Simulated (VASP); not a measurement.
# KNi₂S₂: crystal structure

KNi₂S₂, tetragonal, space group I4/mmm (No. 139), a = 3.695 Å and c = 11.916 Å. Cell and atoms were relaxed with PBEsol with D3(BJ) dispersion in VASP.

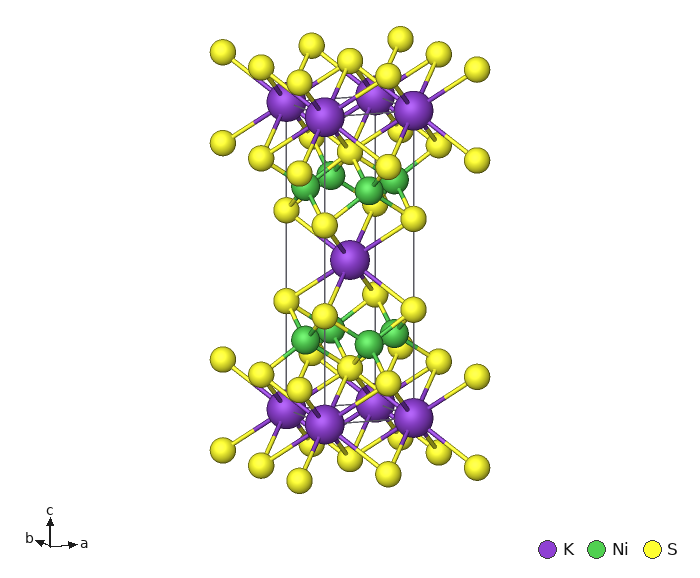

The frame is the conventional cell. Atoms beyond the cell are drawn where they complete the neighbours of those inside.

Each K has eight S neighbours, 3.15 Å away, at the corners of a cube. Around each Ni lie four S, at the corners of a tetrahedron, 2.21 Å away. The KS₈ cubes share faces and edges with one another. The NiS₄ tetrahedra share edges and corners with one another. Each S is bound to four K and four Ni. The bonds link all atoms into one three-dimensional net.

The conventional cell holds 2 formula units in 162.7 Å³, which makes a density of 4.50 g/cm³. The relaxed cell's volume is 11.8 % smaller than the measured one.

Measured cost: 19 min on 8 MPI ranks of Intel Xeon Platinum 8488C (Sapphire Rapids), shared host (VASP, cell relaxation, PBEsol+D3(BJ), spin-polarised, KNi2S2, 5 atoms, k-mesh 8×8×8, cutoff 520 eV).
